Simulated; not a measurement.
# Phonons of LiMg

LiMg (space group Pm3̄m, No. 221), with a = 3.414 Å. The phonons were computed with PBEsol from force constants that density-functional perturbation theory gave on 4 × 4 × 4 wavevectors, at the computed lattice constants. Acoustic and optical branches have colours of their own. The density of states is smoothed a little.

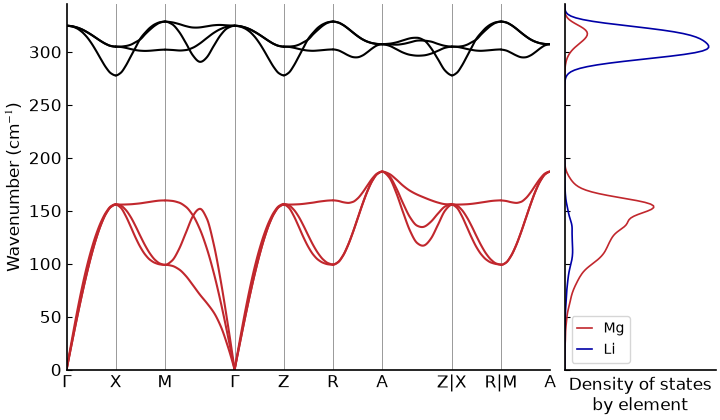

Six branches are drawn, three for each of the two atoms of the primitive cell. On the lines shown the spectrum ends at 329 cm⁻¹, at M and R. A gap from 187 to 278 cm⁻¹ parts the acoustic from the optical branches. Under the gap Mg carries about 90 % of the kinetic energy, over it Li carries about 90 %. The density of states peaks near 309 cm⁻¹; half of all modes lie below 187 cm⁻¹. The slopes of the acoustic branches next to Γ give speeds of sound towards X of 4.8 km/s for the two transverse waves and 5.4 km/s for the longitudinal one. At 300 K the thermal energy kT corresponds to 209 cm⁻¹; the harmonic heat capacity then reaches 90 % of the classical 3R per mole of atoms. The zero-point energy comes to 40.8 meV per atom.

Whether LiMg takes this structure at room conditions isn't tested here.

Cost of the run (DFPT phonons, PBEsol, LiMg, 2 atoms, k-mesh 12×12×12, cutoff 420 eV, q-mesh 4×4×4): 4.3 min of wall time on 4 threads of Arm Neoverse V2, shared host.
